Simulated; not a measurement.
## The (110) face of bcc W (5-atom slab): surface electronic structure

Aim: the bands that angle-resolved photoemission would see on the (110) face of bcc W (5-atom slab), and the vacuum level. Spin–orbit coupling is left out of the bands unless a step names it.

What experiments report for this system:
- Work function, clean W(110), literature thermionic value: 5.25 eV (thermionic emission (literature); single crystal used for calibration; Literature thermionic value used here to calibrate the spectrometer). Quoted in “Viable thermionic emission from graphene-covered metals”, 2012, arxiv:1204.5260.
- Work function, clean W(110): 5.22 eV (Literature experimental value quoted in the paper's theory part, without source or temperature). Quoted in “Observation of hydrogen-induced Dzyaloshinskii-Moriya interaction and reversible switching of magnetic chirality”, 2021, arxiv:2103.01166.
- Relaxation, clean W(110), change of second interlayer spacing d23: 0 % (earlier experiment quoted in table; clean W(110) surface; quoted from earlier experiment, printed as 0 without uncertainty; caption gives percentage of the bulk lattice constant). Quoted in “Strain relaxation in small adsorbate islands: O on W(110)”, 2008, arxiv:0804.3953.

Method: DFT, PBEsol, plane-wave PAW, scalar-relativistic; PAW set soft_1.

### Step 1. Starting point

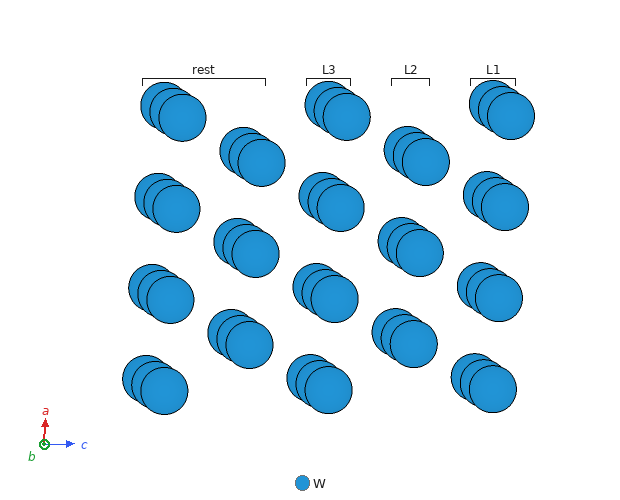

Start, viewed from the side, with the c axis across the page; tungsten blue. 3×2×1 cells are drawn. Some periodic images of atoms are drawn too.

The cell holds 5 atoms: 5 W. Cell: a = 3.165 Å, b = 2.741 Å, c = 22.952 Å, α = 90.0°, β = 90.0°, γ = 54.7°. It derives from W. How the cell was made: stoichiometric; both faces alike; layers: 5. Regions: L1, 1 atom (1 W); L2, 1 atom (1 W); L3, 1 atom (1 W); rest, 2 atoms (2 W). Vacuum lies along c.

### Step 2. Relaxing the atoms

The cut or typed positions aren't at rest, and spectra shift with geometry, so the relaxation comes first. 1 atoms are held to stand for the bulk.

Input file input.yaml:

```yaml
crystal:
  lattice:
    - [3.165, 0.0, 0.0]
    - [1.5825, 2.2379929625, 0.0]
    - [0.0, 0.0, 22.9519718498]
  atoms:
    - { symbol: W, position: [0.0, 0.0, 0.695015311] }
    - { symbol: W, position: [0.5, 0.0, 0.597507655] }
    - { symbol: W, position: [0.0, 0.0, 0.5] }
    - { symbol: W, position: [0.5, 0.0, 0.402492345] }
    - { symbol: W, position: [0.0, 0.0, 0.304984689] }
kpoints:
  mp_grid: { grid: [14, 14, 1] }
scf:
  occupations: { method: fermi_dirac, width: 0.05 }
  n_extra_bands: 8
hamiltonian:
  xc: pbesol
  pseudopotentials: { kind: paw, paw: { folder: soft_1 }, xc_functional: pbe }
output:
  forces: true
  write_potential: true
  volumetric_format: []
relax:
  f_tol: 0.03
  max_steps: 45
  constraints: [{ sites: [2] }]
```

Started as:

```
dft run input.yaml --threads 4 --pin off --max-ram 11264MiB --backend cpu --events-out ev --progress --plain --runs-dir out
```

Numbers of over 12 decimals in the logs are rounded to 6 here.

The program printed:

```text
scf.n_extra_bands = 8 over 35 filled bands (N_el = 70.0): the run solves 43 bands
Engine: dft, x86_64-unknown-linux-gnu
Pseudopotentials: kind: paw
Pseudopotential: W, paw, valence charge 14, recommended cutoff 420 eV (normal), soft_1/W.paw
Functional definition: PBEsol
  exchange = pbesol_x
  correlation = pbesol_c
Crystal: 5 atoms, lattice volume = 162.575 Å³
Basis set: ecut = 420 eV, 3219 PW (Γ), exchange–correlation on 48×40×320 points (8 copies of the dense FFT grid, shifted against one another)
Bands: 43, of which v1, the nominal top of the filled ones, is band 35 counted from 1 (34 counted from 0)
Symmetry: 8 space group operations
Space group: Cmmm (ITA 65), of the structure as read, at distance tolerance 5.5e-5 Å
k-points: 57 of 196
Non-local potential: W, projectors of the file, l = 0: 3, l = 1: 2, l = 2: 2, l = 3: 1
PAW form: soft (Blöchl's): semilocal exchange-correlation on the pseudo side does not see the compensation charge
PAW frozen core: W, regenerated for the run's functional, and the local potential with it (the file was generated under x = pbe(κ = 0.804, μ = 0.219515), c = pbe(β = 0.066725))
PAW one-centre angular grid: W, 590 points (default); XC on 64 Gauss nodes
Initial density: superposition of atomic densities (neutral atoms: chi_scale 0, normalization atom)
Initial wavefunctions: pseudopotential atomic-orbital guess
Functional: x = pbesol(κ = 0.804, μ = 0.123457), c = pbesol(β = 0.046)
SCF iter   1: F=—  HF=-51286.788031 eV  |F-HF|=—  |Δ(HF+E_count)|=         —  Δρ=4.87e-2  dr2=1.76e1  ethr=3.10e-3  ⟨swp⟩=9.3  Hψ=12235  notcnv=0  defer=2
preconditioner: auto → LDOS  [metal: Δε(μ)=0.017 eV  Ē_g=5.260 eV  σ=0.050 eV  W_gap=0.08  n_scr=16 (ndim 8)  ℏωp=16.0 eV  f_vac=0.435  D(μ)=2.94/eV (n_scr^D=12)  β→1.0]
SCF iter   2: F=—  HF=-51285.546452 eV  |F-HF|=—  |Δ(HF+E_count)|=    1.24e0  Δρ=2.79e-2  dr2=6.86e0  ethr=3.10e-3  ⟨swp⟩=3.7  Hψ=6076  notcnv=0  defer=47
SCF iter   3: F=—  HF=-51284.700329 eV  |F-HF|=—  |Δ(HF+E_count)|=   8.46e-1  Δρ=6.02e-3  dr2=1.58e-1  ethr=3.10e-3  ⟨swp⟩=3.2  Hψ=5188  notcnv=0  defer=53
SCF iter   4: F=—  HF=-51284.662811 eV  |F-HF|=—  |Δ(HF+E_count)|=   3.75e-2  Δρ=1.77e-3  dr2=8.71e-3  ethr=2.26e-4  ⟨swp⟩=3.1  Hψ=5121  notcnv=0  defer=55
SCF iter   5: F=—  HF=-51284.662534 eV  |F-HF|=—  |Δ(HF+E_count)|=   2.77e-4  Δρ=5.27e-4  dr2=5.44e-4  ethr=1.24e-5  ⟨swp⟩=3.0  Hψ=4317  notcnv=0  defer=55
SCF iter   6: F=—  HF=-51284.662591 eV  |F-HF|=—  |Δ(HF+E_count)|=   5.72e-5  Δρ=1.40e-4  dr2=1.46e-4  ethr=7.78e-7  ⟨swp⟩=2.9  Hψ=4685  notcnv=0  defer=55
SCF iter   7: F=-51284.662608 eV  HF=-51284.662612 eV  |F-HF|=4.37e-6  |Δ(HF+E_count)|=   2.08e-5  Δρ=5.86e-5  dr2=1.26e-5  ethr=3.21e-8  ⟨swp⟩=12.2  Hψ=22721  notcnv=0
SCF 1 converged in 7 iterations: F = -51284.662608 eV  dr2 = 1.26e-5
  greatest PAW one-centre occupation: 0.999 electrons in one spin orbital (limit 2), on the W atom at site 3 (counted from 0), in its partial waves of l = 0
relax step   1: F+E_penalty+E_count = -51284.66260753 eV  Δ(F+E_penalty+E_count) = +0.000e0 eV  max|allowed force component| = 8.137e-1 eV/Å  Δτ_max = 0.0000 Å  (7 SCF iters, dr2 threshold 2.25e-5 eV, accepted)
Initial density: handed on by an earlier stage of this run
Initial wavefunctions: those handed on with the density
iter 1 solved again at ethr=3.01e-3 eV; its pass at ethr=3.10e-3 eV (dr2=2.10e0 eV) is discarded
SCF iter   1: F=—  HF=-51284.809217 eV  |F-HF|=—  |Δ(HF+E_count)|=         —  Δρ=1.79e-2  dr2=2.13e0  ethr=3.01e-3  ⟨swp⟩=1.1  Hψ=10236  notcnv=0  defer=3
preconditioner: auto → LDOS  [metal: Δε(μ)=0.023 eV  Ē_g=5.159 eV  σ=0.050 eV  W_gap=0.12  n_scr=16 (ndim 8)  ℏωp=16.0 eV  f_vac=0.461  D(μ)=2.68/eV (n_scr^D=12)  β→1.0]
SCF iter   2: F=—  HF=-51284.768519 eV  |F-HF|=—  |Δ(HF+E_count)|=   4.07e-2  Δρ=1.24e-2  dr2=1.26e0  ethr=3.01e-3  ⟨swp⟩=3.4  Hψ=5155  notcnv=0  defer=11
SCF iter   3: F=—  HF=-51284.585096 eV  |F-HF|=—  |Δ(HF+E_count)|=   1.83e-1  Δρ=2.22e-3  dr2=2.14e-2  ethr=1.80e-3  ⟨swp⟩=2.5  Hψ=4324  notcnv=0  defer=66
SCF iter   4: F=—  HF=-51284.580857 eV  |F-HF|=—  |Δ(HF+E_count)|=   4.24e-3  Δρ=6.54e-4  dr2=8.02e-4  ethr=3.06e-5  ⟨swp⟩=2.6  Hψ=4682  notcnv=0  defer=71
SCF iter   5: F=—  HF=-51284.581036 eV  |F-HF|=—  |Δ(HF+E_count)|=   1.79e-4  Δρ=2.33e-4  dr2=1.78e-4  ethr=1.15e-6  ⟨swp⟩=3.2  Hψ=4609  notcnv=0  defer=71
SCF iter   6: F=-51284.581078 eV  HF=-51284.581073 eV  |F-HF|=5.01e-6  |Δ(HF+E_count)|=   3.68e-5  Δρ=5.73e-5  dr2=5.64e-6  ethr=5.91e-8  ⟨swp⟩=12.5  Hψ=23599  notcnv=0
SCF 2 converged in 6 iterations: F = -51284.581078 eV  dr2 = 5.64e-6
relax step   2: F+E_penalty+E_count = -51284.58107826 eV  Δ(F+E_penalty+E_count) = +8.153e-2 eV  max|allowed force component| = 1.557e0 eV/Å  Δτ_max = 0.1997 Å  (6 SCF iters, dr2 threshold 4.14e-5 eV, rejected (line search))
iter 1 solved again at ethr=9.03e-4 eV; its pass at ethr=3.10e-3 eV (dr2=6.32e-1 eV) is discarded
SCF iter   1: F=—  HF=-51284.809561 eV  |F-HF|=—  |Δ(HF+E_count)|=         —  Δρ=9.65e-3  dr2=6.37e-1  ethr=9.03e-4  ⟨swp⟩=2.0  Hψ=8715  notcnv=0  defer=47
preconditioner: auto → LDOS  [metal: Δε(μ)=0.027 eV  Ē_g=4.973 eV  σ=0.050 eV  W_gap=0.13  n_scr=16 (ndim 8)  ℏωp=16.0 eV  f_vac=0.446  D(μ)=3.37/eV (n_scr^D=14)  β→1.0]
SCF iter   2: F=—  HF=-51284.778294 eV  |F-HF|=—  |Δ(HF+E_count)|=   3.13e-2  Δρ=5.68e-3  dr2=2.32e-1  ethr=9.03e-4  ⟨swp⟩=3.1  Hψ=4177  notcnv=0  defer=47
SCF iter   3: F=—  HF=-51284.746293 eV  |F-HF|=—  |Δ(HF+E_count)|=   3.20e-2  Δρ=1.50e-3  dr2=1.45e-2  ethr=3.32e-4  ⟨swp⟩=3.0  Hψ=4636  notcnv=0  defer=57
SCF iter   4: F=—  HF=-51284.743454 eV  |F-HF|=—  |Δ(HF+E_count)|=   2.84e-3  Δρ=3.45e-4  dr2=4.08e-4  ethr=2.07e-5  ⟨swp⟩=2.8  Hψ=4095  notcnv=0  defer=57
SCF iter   5: F=—  HF=-51284.743487 eV  |F-HF|=—  |Δ(HF+E_count)|=   3.31e-5  Δρ=1.02e-4  dr2=2.54e-5  ethr=5.83e-7  ⟨swp⟩=2.6  Hψ=3904  notcnv=0  defer=57
SCF iter   6: F=—  HF=-51284.743556 eV  |F-HF|=—  |Δ(HF+E_count)|=   6.92e-5  Δρ=2.83e-5  dr2=2.02e-6  ethr=3.63e-8  ⟨swp⟩=2.5  Hψ=3419  notcnv=0  defer=57
SCF iter   7: F=—  HF=-51284.743557 eV  |F-HF|=—  |Δ(HF+E_count)|=   1.24e-6  Δρ=8.17e-6  dr2=2.26e-7  ethr=2.89e-9  ⟨swp⟩=2.1  Hψ=3399  notcnv=0  defer=57
SCF iter   8: F=-51284.743558 eV  HF=-51284.743558 eV  |F-HF|=5.12e-9  |Δ(HF+E_count)|=   1.34e-7  Δρ=1.47e-6  dr2=1.25e-8  ethr=1.43e-10  ⟨swp⟩=11.6  Hψ=18736  notcnv=0
SCF 3 converged in 8 iterations: F = -51284.743558 eV  dr2 = 1.25e-8
relax step   3: F+E_penalty+E_count = -51284.74355761 eV  Δ(F+E_penalty+E_count) = -8.095e-2 eV  max|allowed force component| = 2.234e-1 eV/Å  Δτ_max = 0.0995 Å  (8 SCF iters, accepted)
SCF iter   1: F=—  HF=-51284.749756 eV  |F-HF|=—  |Δ(HF+E_count)|=         —  Δρ=2.96e-3  dr2=9.39e-2  ethr=8.68e-4  ⟨swp⟩=2.8  Hψ=4447  notcnv=0  defer=57
preconditioner: auto → LDOS  [metal: Δε(μ)=0.002 eV  Ē_g=5.007 eV  σ=0.050 eV  W_gap=0.01  n_scr=16 (ndim 8)  ℏωp=16.0 eV  f_vac=0.454  D(μ)=3.38/eV (n_scr^D=14)  β→1.0]
SCF iter   2: F=—  HF=-51284.745984 eV  |F-HF|=—  |Δ(HF+E_count)|=   3.77e-3  Δρ=6.10e-4  dr2=2.20e-3  ethr=1.34e-4  ⟨swp⟩=2.0  Hψ=3257  notcnv=0  defer=55
SCF iter   3: F=—  HF=-51284.745660 eV  |F-HF|=—  |Δ(HF+E_count)|=   3.23e-4  Δρ=2.63e-4  dr2=4.17e-4  ethr=3.14e-6  ⟨swp⟩=3.4  Hψ=4290  notcnv=0  defer=55
SCF iter   4: F=—  HF=-51284.745582 eV  |F-HF|=—  |Δ(HF+E_count)|=   7.79e-5  Δρ=4.51e-5  dr2=6.32e-6  ethr=5.96e-7  ⟨swp⟩=2.8  Hψ=4114  notcnv=0  defer=55
SCF iter   5: F=-51284.745583 eV  HF=-51284.745583 eV  |F-HF|=4.07e-7  |Δ(HF+E_count)|=   1.11e-6  Δρ=1.33e-5  dr2=1.17e-6  ethr=4.46e-9  ⟨swp⟩=13.0  Hψ=21329  notcnv=0
SCF 4 converged in 5 iterations: F = -51284.745583 eV  dr2 = 1.17e-6
relax step   4: F+E_penalty+E_count = -51284.74558299 eV  Δ(F+E_penalty+E_count) = -2.025e-3 eV  max|allowed force component| = 8.582e-2 eV/Å  Δτ_max = 0.0261 Å  (5 SCF iters, dr2 threshold 3.12e-6 eV, accepted)
SCF iter   1: F=—  HF=-51284.747359 eV  |F-HF|=—  |Δ(HF+E_count)|=         —  Δρ=1.33e-3  dr2=1.96e-2  ethr=3.00e-4  ⟨swp⟩=2.2  Hψ=4002  notcnv=0  defer=57
preconditioner: auto → LDOS  [metal: Δε(μ)=0.016 eV  Ē_g=4.991 eV  σ=0.050 eV  W_gap=0.08  n_scr=16 (ndim 8)  ℏωp=16.0 eV  f_vac=0.449  D(μ)=3.33/eV (n_scr^D=14)  β→1.0]
SCF iter   2: F=—  HF=-51284.746693 eV  |F-HF|=—  |Δ(HF+E_count)|=   6.66e-4  Δρ=2.94e-4  dr2=7.43e-4  ethr=2.80e-5  ⟨swp⟩=1.7  Hψ=3014  notcnv=0  defer=55
SCF iter   3: F=—  HF=-51284.746600 eV  |F-HF|=—  |Δ(HF+E_count)|=   9.28e-5  Δρ=1.11e-4  dr2=8.42e-5  ethr=1.06e-6  ⟨swp⟩=2.1  Hψ=3353  notcnv=0  defer=55
SCF iter   4: F=—  HF=-51284.746656 eV  |F-HF|=—  |Δ(HF+E_count)|=   5.58e-5  Δρ=2.09e-5  dr2=2.71e-6  ethr=1.20e-7  ⟨swp⟩=3.4  Hψ=4698  notcnv=0  defer=55
SCF iter   5: F=—  HF=-51284.746656 eV  |F-HF|=—  |Δ(HF+E_count)|=   1.64e-8  Δρ=6.94e-6  dr2=1.90e-7  ethr=3.87e-9  ⟨swp⟩=2.3  Hψ=3555  notcnv=0  defer=55
SCF iter   6: F=-51284.746656 eV  HF=-51284.746656 eV  |F-HF|=9.46e-9  |Δ(HF+E_count)|=   1.06e-7  Δρ=2.36e-6  dr2=3.01e-8  ethr=1.43e-10  ⟨swp⟩=11.2  Hψ=18027  notcnv=0
SCF 5 converged in 6 iterations: F = -51284.746656 eV  dr2 = 3.01e-8
relax step   5: F+E_penalty+E_count = -51284.74665578 eV  Δ(F+E_penalty+E_count) = -1.073e-3 eV  max|allowed force component| = 1.862e-3 eV/Å  Δτ_max = 0.0109 Å  (6 SCF iters, accepted)
NSCF: frozen V_eff on 57 k-points
the band table was solved once a step of the walk had ended and its energy, with any forces and stress, was formed, with the checks that follow a solve (12654 applications of the Hamiltonian). They found nothing against the state; the energy, forces and stress were not computed again (output.eigenvalues in the input reference)
WARN: The output density's exchange-correlation potential varies sharply where the density is thin. Do not read a vacuum level from v_tot or v_xc, or from such a field of the output density. On a cell that repeats whose density bears no net charge and no dipole along the vacuum's axis use v_es (v_loc + v_h of the components); under efield.dipole_correction with no amplitude use v_es + v_field, which holds any externa [...]
SCF converged after 6 iterations
Free energy (F): -51284.746656 eV
Harris-Foulkes:  -51284.746656 eV  (|F-HF|=9.46e-9)
Internal energy: -51284.718928 eV  (E = F + TS)
E sigma→0 (E₀):  -51284.732792 eV
Entropy (-TS):   -0.027728 eV (-5.546 meV/atom)
Fermi energy:    8.463315 eV
--- Per-component energies (eV) ---
  E_band       = -1390.743534
  E_kinetic    = 2106.236490
  E_local      = -69313.026198  (includes V_loc(G=0)·N_el)
  E_nonlocal   = -112.511759
  E_hartree    = 33951.672585
  E_xc         = -1326.533690
  E_vxc        = -1151.592378  (∫ρ·V_xc dr)
  E_paw        = -42256.572819  (= ΣΔE_a)
  E_vpaw       = -823.153970  (= ΣTr[D̂ρ^β])
  E_aug_tail   = 0.000746  (compensation charges beyond the density's cutoff)
  E_ewald      = 25664.906428
  E_core_change = 1.109289  (= ΣΔE_core)
  E_smearing   = -0.027728  (= −TS)
  E_closure    = -0.000000  (closes the sum)
  Σ components = -51284.746656   (vs F -51284.746656, Δ=0.00e0)
--- Forces (eV/Å), atoms counted from 1 ---
  atom   1  W      0.00000000     0.00000000     0.00006069
  atom   2  W      0.00000000     0.00000000     0.00186249
  atom   3  W      0.00000000     0.00000000     0.00000000
  atom   4  W      0.00000000     0.00000000    -0.00186249
  atom   5  W      0.00000000     0.00000000    -0.00006069
  max |Σ_I F_I| component: 2.17e-19 eV/Å
--- Band table (eV; the first three rows and the last of 57) ---
  k-point 0: bands = [... 31 lower, 7.1361, 7.2249, 7.2623, 7.3593, 8.3470, 8.4068, 9.2301, 10.0383, ... 4 higher]
  k-point 1: bands = [... 31 lower, 7.2326, 7.2765, 7.2991, 7.3708, 8.0049, 8.2517, 8.5242, 9.3449, ... 4 higher]
  k-point 2: bands = [... 31 lower, 7.0237, 7.2206, 7.3310, 7.5708, 7.8139, 7.9633, 8.1874, 8.5652, ... 4 higher]
  k-point 56: bands = [... 31 lower, 6.6716, 6.8357, 7.2331, 7.4976, 7.9010, 8.7869, 9.9413, 10.0434, ... 4 higher]
--- Relaxed structure (5 steps of the walk, 4 accepted, 0 SCFs on fresh bases) ---
  F+E_penalty+E_count = -51284.74665578 eV   max|allowed force component| = 1.862e-3 eV/Å
  atoms:
    - { symbol: W, position: [0, 0, 0.690405] }
    - { symbol: W, position: [0.5, 0.0, 0.597179] }
    - { symbol: W, position: [0.0, 0.0, 0.500000] }
    - { symbol: W, position: [0.5, 0.0, 0.402821] }
    - { symbol: W, position: [0.0, 0.0, 0.309595] }
```

Run time: 15 s. Hardware: 4 threads of Intel Xeon 6975P-C (Granite Rapids), shared host; peak memory 0.67 GiB.

The steps of the relaxation:

```
step  energy less that of the first step (eV)  largest force component (eV/Å)
   1                                   0.0000                          0.8137
   2                                   0.0815                          1.5575
   3                                  -0.0810                          0.2234
   4                                  -0.0830                          0.0858
   5                                  -0.0840                          0.0019
```

Relaxation step 2 was tried and not accepted.

The run keeps the 8 symmetry operations that it works with, so distortions that break them were not tested.

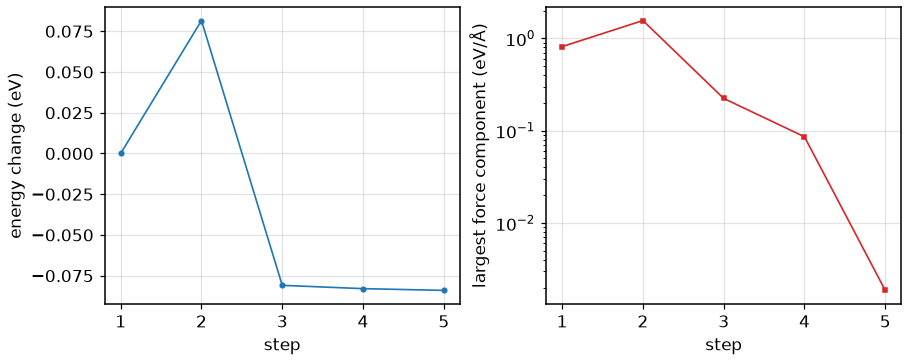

Energy and largest force along the relaxation.

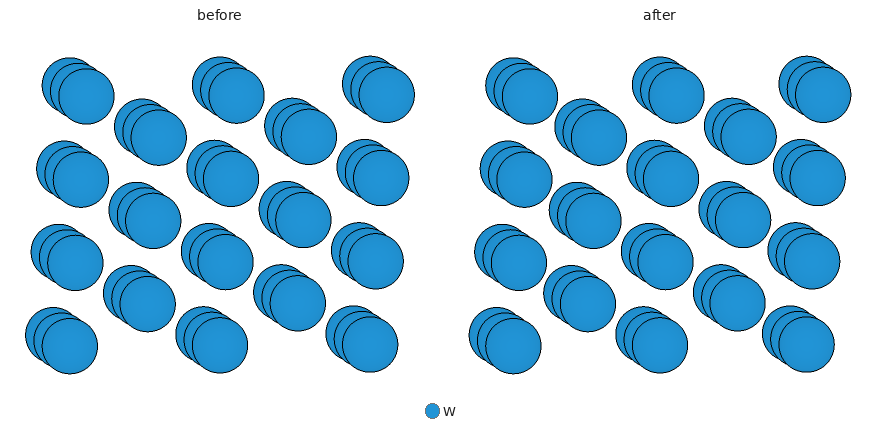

Before and after, at one scale.

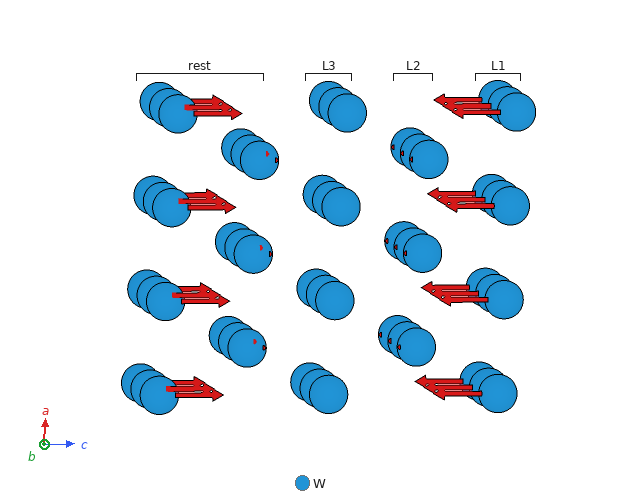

Displacements in the relaxation, exaggerated; the longest in the cell stands for 0.11 Å. 3×2×1 cells are drawn. Some periodic images of atoms are drawn too.

The atoms that moved most (Å):

```
atom     dx     dy      dz  length
  W1  0.000  0.000  -0.106   0.106
  W5  0.000  0.000   0.106   0.106
  W2  0.000  0.000  -0.008   0.008
  W4  0.000  0.000   0.008   0.008
```

This step gave:

* free energy: -51284.7467 eV
* energy at zero smearing: -51284.7328 eV
* smearing term TS: 0.02773 eV
* Fermi energy: 8.463 eV
* symmetry operations: 8
* work function, upper face: 4.821 eV
* work function, lower face: 4.821 eV

The relaxation ends 17 meV an atom lower, with a largest force component of 0.0019 eV/Å on the free atoms.

(Part 1 of 3 ends here.)

[Logs are printed without paths, hosts, clocks, repeated set-up lines and the standing remarks that a program may print on its own settings, such as how far it seeks lower states.]

[Hosts, paths, dates, database ids (printed as entryN), source tags and the programs' standing remarks are cut or masked in the printed files.]

[Maps of the electrostatic potential energy from the program leave out the sawtooth potential of an applied field or a dipole correction, so their vacuum need not be flat; work functions include it.]
